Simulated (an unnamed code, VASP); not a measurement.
## Cross-check of BP between VASP and the unnamed code

One calculation is typed for both programs; each brings its own data sets and cutoff. How far apart do they land?

Calculated with the unnamed code; plane waves, with VASP 6.6.1 beside it; zone-centre phonons at PBEsol with D3(BJ).

### Step 1. The starting structure

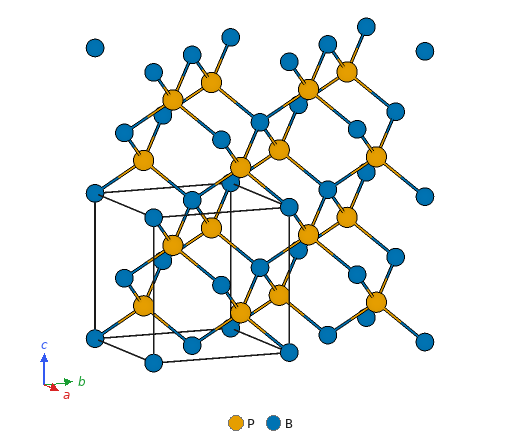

The starting structure, seen slightly off an axis (phosphorus orange, boron blue). 1×2×2 cells are drawn. This picture shows the conventional cell, with its axes. Bonds to atoms that aren't drawn are left out. Some periodic images of atoms are drawn too.

Coordinates:

```xyz
2
Lattice="0.0000 2.2449 2.2449 2.2449 0.0000 2.2449 2.2449 2.2449 0.0000" Properties=species:S:1:pos:R:3 pbc="T T T"
P     3.3674    3.3674    3.3674
B     0.0000    0.0000    0.0000
```

### Step 2. VASP: zone-centre phonons, PBEsol with D3(BJ)

Second derivatives magnify differences that forces hide, and they need a tight electronic threshold.

Lines of VASP's logs that name or quote its potential files are left out.

INCAR reads:

```
SYSTEM = BP
PREC = Accurate
ENCUT = 450
EDIFF = 1E-08
NELM = 100
ISMEAR = 0
SIGMA = 0.03
LREAL = .FALSE.
ALGO = Normal
GGA = PS
IVDW = 12
NBANDS = 10
LORBIT = 11
LWAVE = .FALSE.
LCHARG = .FALSE.
KPAR = 2
IBRION = 6
NFREE = 2
POTIM = 0.015
NSW = 1
ISIF = 2
```

POSCAR reads:

```
BP
1.0
    0.0000000000      2.2449498082      2.2449498082
    2.2449498082      0.0000000000      2.2449498082
    2.2449498082      2.2449498082      0.0000000000
P B
1 1
Direct
    0.7500000000      0.7500000000      0.7500000000
    0.0000000000      0.0000000000      0.0000000000
```

KPOINTS reads:

```
Automatic mesh
0
Gamma
8 8 8
0 0 0
```

PAW data sets: P and B (PBE family, release 64).

The run is started by

```sh
$ mpirun -np 2 vasp_std
```

Numbers of over 12 decimals in the logs are rounded to 6 here.

Output:

```text
[banner, memory and clock lines left out]
running    2 mpi-ranks, on    1 nodes
 distrk:  each k-point on    1 cores,    2 groups
 distr:  one band on    1 cores,    1 groups

 POSCAR found type information on POSCAR P B
 POSCAR found :  2 types and       2 ions
|                                                                             |
|               ----> ADVICE to this user running VASP <----                  |
|                                                                             |
|     You enforced a specific xc type in the INCAR file but a different       |
|     [... a line on the potential file left out ...]
|     I HOPE YOU KNOW WHAT YOU ARE DOING!                                     |
|                                                                             |

 LDA part: xc-table for (Slater+PW92), standard interpolation
 POSCAR, INCAR and KPOINTS ok, starting setup
 FFT: planning ... GRIDC
 FFT: planning ... GRID_SOFT
 FFT: planning ... GRID
 WAVECAR not read
 entering main loop
       N       E                     dE             d eps       ncg     rms          rms(c)
DAV:   1     0.566139084226E+01    0.56614E+01   -0.36003E+03   580   0.636E+02
DAV:   2    -0.139878046681E+02   -0.19649E+02   -0.18947E+02   822   0.105E+02
DAV:   3    -0.144418327348E+02   -0.45403E+00   -0.45329E+00   688   0.143E+01
DAV:   4    -0.144437295350E+02   -0.18968E-02   -0.18966E-02   726   0.108E+00
DAV:   5    -0.144437382898E+02   -0.87548E-05   -0.87547E-05   698   0.669E-02    0.736E+00
DAV:   6    -0.137842897648E+02    0.65945E+00   -0.14359E+00   642   0.558E+00    0.395E+00
DAV:   7    -0.136749972762E+02    0.10929E+00   -0.27871E-01   730   0.278E+00    0.124E+00
DAV:   8    -0.136652379555E+02    0.97593E-02   -0.28596E-02   682   0.988E-01    0.190E-01
DAV:   9    -0.136653630908E+02   -0.12514E-03   -0.66240E-04   660   0.191E-01    0.108E-01
DAV:  10    -0.136654225298E+02   -0.59439E-04   -0.12274E-04   690   0.700E-02    0.230E-02
DAV:  11    -0.136654259760E+02   -0.34462E-05   -0.45605E-06   738   0.140E-02    0.256E-02
DAV:  12    -0.136654263283E+02   -0.35230E-06   -0.17627E-06   686   0.657E-03    0.720E-03
DAV:  13    -0.136654263145E+02    0.13794E-07   -0.42342E-08   698   0.152E-03    0.451E-03
DAV:  14    -0.136654263261E+02   -0.11582E-07   -0.14972E-08   366   0.603E-04    0.152E-04
DAV:  15    -0.136654263227E+02    0.33467E-08   -0.62902E-10   322   0.237E-04
   1 F= -.14183174E+02 E0= -.14183174E+02  d E =-.238258E-12
[...]
2 F= -.14180899E+02 E0= -.14180899E+02  d E =-.408011E-12
[...]
3 F= -.14180899E+02 E0= -.14180899E+02  d E =-.410435E-12
[...]
4 F= -.14180899E+02 E0= -.14180899E+02  d E =-.406557E-12
 Finite differences progress:
  Degree of freedom:   2/  2
  Displacement:        1/  2
  Total:               3/  4
 bond charge predicted
       N       E                     dE             d eps       ncg     rms          rms(c)
DAV:   1    -0.136639719884E+02   -0.82045E-03   -0.52278E-01  1920   0.491E+00    0.263E-01
DAV:   2    -0.136634844098E+02    0.48758E-03   -0.58202E-03  2316   0.569E-01    0.110E-01
DAV:   3    -0.136631465889E+02    0.33782E-03   -0.89704E-04  2320   0.180E-01    0.185E-02
DAV:   4    -0.136631514587E+02   -0.48699E-05   -0.62006E-05  2214   0.603E-02    0.926E-03
DAV:   5    -0.136631515518E+02   -0.93039E-07   -0.14567E-06  2158   0.853E-03    0.174E-03
DAV:   6    -0.136631515514E+02    0.35664E-09   -0.67724E-08  2372   0.184E-03
   5 F= -.14180899E+02 E0= -.14180899E+02  d E =-.405248E-12
 Finite differences progress:
  Degree of freedom:   2/  2
  Displacement:        2/  2
  Total:               4/  4
```

From OUTCAR (step 2):

```text
ion  position               nearest neighbor table
   1  0.750  0.750  0.750-   2 1.94   2 1.94   2 1.94   2 1.94
   2  0.000  0.000  0.000-   1 1.94   1 1.94   1 1.94   1 1.94

  LATTYP: Found a face centered cubic cell.
 ALAT       =     4.4898996164

 Subroutine GETGRP returns: Found 24 space group operations
 (whereof 24 operations were pure point group operations)

The static configuration has the point symmetry T_d .

 Found     29 irreducible k-points:

   k-points           NKPTS =     29   k-points in BZ     NKDIM =     29   number of bands    NBANDS=     10

   dimension x,y,z NGX =    24 NGY =   24 NGZ =   24
   dimension x,y,z NGXF=    48 NGYF=   48 NGZF=   48

   ENCUT  =  450.0 eV  33.07 Ry    5.75 a.u.   5.49  5.49  5.49*2*pi/ulx,y,z

   NELECT =       8.0000    total number of electrons

 k-points in reciprocal lattice and weights: Automatic mesh
   0.00000000  0.00000000  0.00000000       0.002
   0.12500000  0.00000000  0.00000000       0.016
   0.25000000  0.00000000  0.00000000       0.016
   0.37500000  0.00000000  0.00000000       0.016
   0.50000000  0.00000000  0.00000000       0.008
   0.12500000  0.12500000  0.00000000       0.012
   0.25000000  0.12500000  0.00000000       0.047
   0.37500000  0.12500000  0.00000000       0.047
   0.50000000  0.12500000  0.00000000       0.047
[...]
-0.37500000  0.50000000  0.12500000       0.023
  -0.25000000  0.50000000  0.25000000       0.012

 Edisp (eV)   -0.51775

 average (electrostatic) potential at core
       1 -80.8042       2 -24.4213

 E-fermi :   8.0343

 k-point     1 :       0.0000    0.0000    0.0000
  band No.  band energies     occupation
      1      -7.9984      2.00000
      2       7.6712      2.00000
      3       7.7899      2.00000
      4       7.9062      2.00000
      5      11.1164      0.00000
      6      11.1927      0.00000
      7      11.2720      0.00000
      8      15.6189      0.00000
      9      19.2528      0.00000
    ...

 k-point     2 :       0.1250    0.0000    0.0000
  band No.  band energies     occupation
      1      -7.7088      2.00000
      2       5.8380      2.00000
      3       7.3054      2.00000
      4       7.4402      2.00000
      5      11.7472      0.00000
      6      11.7674      0.00000
      7      11.8715      0.00000
      8      16.3439      0.00000
      9      19.0119      0.00000
    ...

 k-point     3 :       0.2500    0.0000    0.0000
  band No.  band energies     occupation
      1      -6.8571      2.00000
      2       2.7837      2.00000
      3       6.5922      2.00000
      4       6.7150      2.00000
      5      11.9008      0.00000
      6      12.5219      0.00000
      7      12.6582      0.00000
      8      17.5944      0.00000
      9      18.7127      0.00000
    ...

 Edisp (eV)   -0.51775

  Total      -0.00011     0.00433     0.00433     0.00000     0.13472     0.00000
  in kB      -0.00810     0.30652     0.30652     0.00000     9.53891     0.00000
  external pressure =        0.20 kB  Pullay stress =        0.00 kB

  energy-cutoff  :      450.00
  volume of cell :       22.63
      direct lattice vectors                 reciprocal lattice vectors
     0.000000000  2.244949808  2.244949808    -0.222722129  0.222722129  0.222722129
     2.244949808  0.000000000  2.244949808     0.222722129 -0.222722129  0.222722129
     2.244949808  2.244949808  0.000000000     0.222722129  0.222722129 -0.222722129

 POSITION                                       TOTAL-FORCE (eV/Angst)
 -----------------------------------------------------------------------------------
      3.36742      3.36742      3.36742        -0.303240      0.000000      0.000000
     -0.01500      0.00000      0.00000         0.303240      0.000000      0.000000
 -----------------------------------------------------------------------------------
    total drift:                                0.000027     -0.000000     -0.000000

  FREE ENERGIE OF THE ION-ELECTRON SYSTEM (eV)
  ---------------------------------------------------
  free  energy   TOTEN  =       -14.1808993390 eV

  energy  without entropy=      -14.1808993390  energy(sigma->0) =      -14.18089934

 Eigenvectors and eigenvalues of the dynamical matrix
 ----------------------------------------------------

   1 f  =   24.830180 THz   156.012625 2PiTHz  828.245666 cm-1   102.689329 meV
             X         Y         Z           dx          dy          dz
      3.367425  3.367425  3.367425     0.000000   -0.508671    0.000000
      0.000000  0.000000  0.000000    -0.000000    0.860961    0.000000

   2 f  =   24.830180 THz   156.012625 2PiTHz  828.245666 cm-1   102.689329 meV
             X         Y         Z           dx          dy          dz
      3.367425  3.367425  3.367425     0.000000    0.000000   -0.508671
      0.000000  0.000000  0.000000     0.000000   -0.000000    0.860961

   3 f  =   24.830180 THz   156.012625 2PiTHz  828.245666 cm-1   102.689329 meV
             X         Y         Z           dx          dy          dz
      3.367425  3.367425  3.367425    -0.508671    0.000000    0.000000
      0.000000  0.000000  0.000000     0.860961    0.000000    0.000000

   4 f/i=    0.000470 THz     0.002956 2PiTHz    0.015693 cm-1     0.001946 meV
             X         Y         Z           dx          dy          dz
      3.367425  3.367425  3.367425    -0.005177    0.058023    0.858988
      0.000000  0.000000  0.000000    -0.003059    0.034281    0.507505

   5 f/i=    0.000470 THz     0.002956 2PiTHz    0.015693 cm-1     0.001946 meV
             X         Y         Z           dx          dy          dz
      3.367425  3.367425  3.367425     0.845039   -0.164018    0.016172
      0.000000  0.000000  0.000000     0.499263   -0.096905    0.009555

   6 f/i=    0.000470 THz     0.002956 2PiTHz    0.015693 cm-1     0.001946 meV
             X         Y         Z           dx          dy          dz
      3.367425  3.367425  3.367425     0.164732    0.843200   -0.055964
      0.000000  0.000000  0.000000     0.097327    0.498177   -0.033065

 ELASTIC MODULI CONTR FROM IONIC RELAXATION (kBar)
 Direction    XX          YY          ZZ          XY          YZ          ZX
 --------------------------------------------------------------------------------
 XX          -0.0000      0.0000     -0.0000      0.0000      0.0000     -0.0000
 YY           0.0000     -0.0000     -0.0000      0.0000     -0.0000      0.0000
 ZZ          -0.0000     -0.0000     -0.0000      0.0000      0.0000     -0.0000
 XY           0.0000      0.0000      0.0000   -282.0730     -0.0000     -0.0000
 YZ           0.0000     -0.0000      0.0000     -0.0000   -282.0730      0.0000
 ZX          -0.0000      0.0000     -0.0000     -0.0000      0.0000   -282.0730
 --------------------------------------------------------------------------------

 total charge
# of ion       s       p       d       tot
------------------------------------------
    1        0.990   1.591   0.000   2.581
    2        0.671   1.307   0.000   1.978
--------------------------------------------------
tot          1.661   2.898   0.000   4.559

[... 3 further parts left out ...]
```

CONTCAR:

```
BP
   1.00000000000000
     0.0000000000000000    2.2449498081999999    2.2449498081999999
     2.2449498081999999    0.0000000000000000    2.2449498081999999
     2.2449498081999999    2.2449498081999999    0.0000000000000000
  P               B
     1     1
Direct
     0.7500000000000000    0.7500000000000000    0.7500000000000000
     0.0033408319297853   -0.0033408319297853   -0.0033408319297853
```

### Step 3. The unnamed code: zone-centre phonons, PBEsol with D3(BJ)

The unnamed code runs on its default PAW (the set named soft_2) files.

The same cell, functional, mesh and smearing now go to the unnamed code, which takes its cutoff from its data sets.

input.yaml reads:

```yaml
crystal:
  lattice:
    - [0.0, 2.2449498082, 2.2449498082]
    - [2.2449498082, 0.0, 2.2449498082]
    - [2.2449498082, 2.2449498082, 0.0]
  atoms:
    - { symbol: P, position: [0.75, 0.75, 0.75] }
    - { symbol: B, position: [0.0, 0.0, 0.0] }
hamiltonian:
  xc: pbesol
  pseudopotentials: { kind: paw }
  dispersion: d3bj
kpoints:
  mp_grid: { grid: [8, 8, 8] }
scf:
  occupations: { method: gaussian, width: 0.03 }
phonons:
  method: dfpt
  qpoints: [[0, 0, 0]]
```

The run is started by

```sh
$ dft run input.yaml --threads 4 --pin off --max-ram 9216MiB --backend cpu --events-out ev --progress --plain --runs-dir out
```

Output:

```text
zone centre: on kpoints.mp_grid the ground state, and the responses unless they are solved on pairs of k-points, stand on 59 of the mesh's 512 k-points, reduced under 8 symmetry operations, with k and −k counted as one. Each operation leaves every solved displacement unchanged or reverses it
Engine: dft, aarch64-unknown-linux-gnu
Pseudopotentials: kind: paw
Pseudopotential: P, paw, valence charge 5, recommended cutoff 420 eV (normal), P.paw
Pseudopotential: B, paw, valence charge 3, recommended cutoff 420 eV (normal), B.paw
Functional definition: PBEsol
  exchange = pbesol_x
  correlation = pbesol_c
Crystal: 2 atoms, lattice volume = 22.628 Å³
Basis set: ecut = 420 eV, 459 PW (Γ), exchange–correlation on 48×48×48 points (8 copies of the dense FFT grid, shifted against one another)
Bands: 8, of which v1, the nominal top of the filled ones, is band 4 counted from 1 (3 counted from 0)
Symmetry: 24 space group operations
k-points: 59 of 512 (irreducible under 8 space group operations, time reversal used)
Non-local potential: P, projectors of the file, l = 0: 2, l = 1: 2, l = 2: 2
Non-local potential: B, projectors of the file, l = 0: 2, l = 1: 2, l = 2: 1
PAW form: soft (Blöchl's): semilocal exchange-correlation on the pseudo side does not see the compensation charge
PAW frozen core: P, regenerated for the run's functional, and the local potential with it (the file was generated under x = pbe(κ = 0.804, μ = 0.219515), c = pbe(β = 0.066725))
PAW frozen core: B, regenerated for the run's functional, and the local potential with it (the file was generated under x = pbe(κ = 0.804, μ = 0.219515), c = pbe(β = 0.066725))
PAW one-centre angular grid: P, 110 points (default); XC on 64 Gauss nodes
PAW one-centre angular grid: B, 110 points (default); XC on 64 Gauss nodes
Initial density: superposition of atomic densities (neutral atoms: chi_scale 0, normalization atom), corrected by the library's trained network
Initial wavefunctions: pseudopotential atomic-orbital guess
Functional: x = pbesol(κ = 0.804, μ = 0.123457), c = pbesol(β = 0.046)
SCF iter   1: F=—  HF=-894.101331 eV  |F-HF|=—  |Δ(HF+E_count)|=         —  Δρ=4.64e-3  dr2=5.82e-3  ethr=1.77e-3  ⟨swp⟩=6.2  Hψ=4397  notcnv=0
preconditioner: auto → none  [insulator: Δε(μ)=1.095 eV  Ē_g=12.989 eV  σ=0.030 eV  W_gap=1.00  n_scr=0 (ndim 8)  ℏωp=22.1 eV  f_vac=0.000  D(μ)=0.00/eV (n_scr^D=0)  ε∞_Penn≈3.9]
SCF iter   2: F=—  HF=-894.099978 eV  |F-HF|=—  |Δ(HF+E_count)|=   1.35e-3  Δρ=1.66e-3  dr2=6.50e-4  ethr=7.27e-5  ⟨swp⟩=2.4  Hψ=1268  notcnv=0
SCF iter   3: F=—  HF=-894.099831 eV  |F-HF|=—  |Δ(HF+E_count)|=   1.47e-4  Δρ=5.47e-4  dr2=5.75e-5  ethr=8.13e-6  ⟨swp⟩=2.5  Hψ=710  notcnv=0
SCF iter   4: F=—  HF=-894.099832 eV  |F-HF|=—  |Δ(HF+E_count)|=   5.53e-7  Δρ=1.27e-4  dr2=1.86e-6  ethr=7.19e-7  ⟨swp⟩=2.0  Hψ=708  notcnv=0
SCF iter   5: F=—  HF=-894.099834 eV  |F-HF|=—  |Δ(HF+E_count)|=   2.24e-6  Δρ=2.95e-5  dr2=2.47e-7  ethr=2.32e-8  ⟨swp⟩=2.5  Hψ=694  notcnv=0
SCF iter   6: F=—  HF=-894.099833 eV  |F-HF|=—  |Δ(HF+E_count)|=   8.22e-7  Δρ=9.25e-6  dr2=2.28e-8  ethr=3.08e-9  ⟨swp⟩=2.0  Hψ=650  notcnv=0
SCF iter   7: F=—  HF=-894.099833 eV  |F-HF|=—  |Δ(HF+E_count)|=   7.08e-9  Δρ=3.59e-7  dr2=3.35e-11  ethr=2.85e-10  ⟨swp⟩=2.5  Hψ=698  notcnv=0
SCF iter   8: F=-894.099833 eV  HF=-894.099833 eV  |F-HF|=4.55e-13  |Δ(HF+E_count)|=    0.00e0  Δρ=3.78e-8  dr2=2.33e-13  ethr=1.00e-12  ⟨swp⟩=6.6  Hψ=2584  notcnv=0
SCF 1 converged in 8 iterations: F = -894.099833 eV  dr2 = 2.33e-13
  greatest PAW one-centre occupation: 0.773 electrons in one spin orbital (limit 2), on the P atom at site 0 (counted from 0), in its partial waves of l = 0
DFPT response loops at Γ: preconditioner auto → none (the input reference at scf.mixing.eps_inf says where Resta's filter doesn't serve); β = 0.50; Broyden in place of MSR1
SCF converged after 8 iterations
Free energy (F): -894.099833 eV
Harris-Foulkes:  -894.099833 eV  (|F-HF|=4.55e-13)
Internal energy: -894.099833 eV  (E = F + TS)
E sigma→0 (E₀):  -894.099833 eV
Fermi energy:    10.230051 eV
--- Per-component energies (eV) ---
  E_band       = 24.218874
  E_kinetic    = 123.023687
  E_local      = -65.452269  (includes V_loc(G=0)·N_el)
  E_nonlocal   = 45.430674
  E_hartree    = 16.351141
  E_xc         = -94.739104
  E_vxc        = -101.061617  (∫ρ·V_xc dr)
  E_paw        = -629.706897  (= ΣΔE_a)
  E_vpaw       = -10.423885  (= ΣTr[D̂ρ^β])
  E_aug_tail   = 0.000000  (compensation charges beyond the density's cutoff)
  E_ewald      = -288.549994
  E_disp       = -0.517879  (pairwise vdW)
  E_core_change = 0.060807  (= ΣΔE_core)
  E_smearing   = -0.000000  (= −TS)
  E_closure    = -0.000000  (closes the sum)
  Σ components = -894.099833   (vs F -894.099833, Δ=0.00e0)
--- Band table (eV; the first three rows and the last of 59) ---
  k-point 0: bands = ["-6.1086", "9.6654", "9.6654", "9.6654", "13.0772", "13.0772", "13.0772", "17.4939"]
  k-point 1: bands = ["-5.8194", "7.7666", "9.2230", "9.2230", "13.6473", "13.6865", "13.6865", "18.2215"]
  k-point 2: bands = ["-4.9693", "4.6979", "8.5171", "8.5171", "13.7656", "14.4500", "14.4500", "19.4715"]
  k-point 58: bands = ["-0.7552", "1.4857", "3.7454", "3.9480", "14.8852", "16.3708", "17.0426", "17.2565"]
--- Phonons (Γ-DFPT): 2 representative perturbations + reference, on 59 of 512 k-points (Σ response iterations 6) ---
  k mesh reduced under 8 symmetry operations, with k and −k counted as one. Each operation leaves every solved displacement unchanged or reverses it
  ASR residual: 1.149e-5 → 0.000e0 eV/Å²; symmetrization residual: 2.735e-7 eV/Å²
  pairwise dispersion correction: d3bj (s6 = 1.0, s8 = 2.9491, a1 = 0.4466, a2_bohr = 6.1742), with the weights of each atom's references fixed at the reference crystal's, and the forces and stress that the weights' published response gives there kept as a pressure on the atom's counted neighbours (hamiltonian.dispersion)
  ASR residual per site (eV/Å²): 1.15e-5 2.19e-6
  Γ frequencies (cm⁻¹): 0.00 0.00 0.00 827.98 827.98 827.98
  non-analytic LO–TO correction: not included (Born effective charges unavailable; polar crystals: no LO–TO splitting at Γ)
--- Phonons (arbitrary-q DFPT): 1 explicit q-point ---
  q = [0, 0, 0] (of the zone-centre solve; hermiticity 2.71e-8, symmetrization 2.82e-15): -0.00 -0.00 0.00 827.98 827.98 827.98
  sum rule: each row above includes the acoustic sum rule's correction from the zone centre's row sums; it moved no ω² by more than (0.32 cm⁻¹)²
```

It took 1.3 s on 4 threads of Arm Neoverse V2, shared host; peak memory 0.32 GiB; 4.1 s of CPU time.

### Step 4. Differences

Known differences besides the PAW data sets themselves: the cutoff is 420 eV in the unnamed code and 450 eV in VASP; the unnamed code makes its cores anew for this functional, VASP keeps those of its PBE data sets; VASP leaves aspherical gradient terms in its spheres out (LASPH is not set), the unnamed code keeps them; the unnamed code takes the dispersion share of the force constants at frozen C6 weights, VASP differentiates the full forces; VASP uses finite displacements, the unnamed code perturbation theory. Total energies have different zeros and are not compared.

Both answers:

| quantity | unnamed code | VASP | difference |
| --- | --- | --- | --- |
| mode 4 to 6 (cm⁻¹) | 828.0 | 828.2 | -0.03 % |

### Step 5. Results

| Item | Value |
| --- | --- |
| difference in mode 4 to 6 (zone-centre phonons, PBEsol with D3(BJ)) | -0.032 % |

The difference in mode 4 to 6 is -0.032 % (zone-centre phonons, PBEsol with D3(BJ)), within the 3 % picked in this series as the mark of a large difference. Differences of this kind measure data sets and numerical settings, not the functional's error against experiment.

[Lines on the potential files, build, host, timing and source positions are cut from VASP's logs without a mark.]

[Logs are printed without paths, hosts, clocks, repeated set-up lines and the standing remarks that a program may print on its own settings, such as how far it seeks lower states.]

[Hosts, paths, dates, database ids (printed as entryN), source tags and the programs' standing remarks are cut or masked in the printed files.]
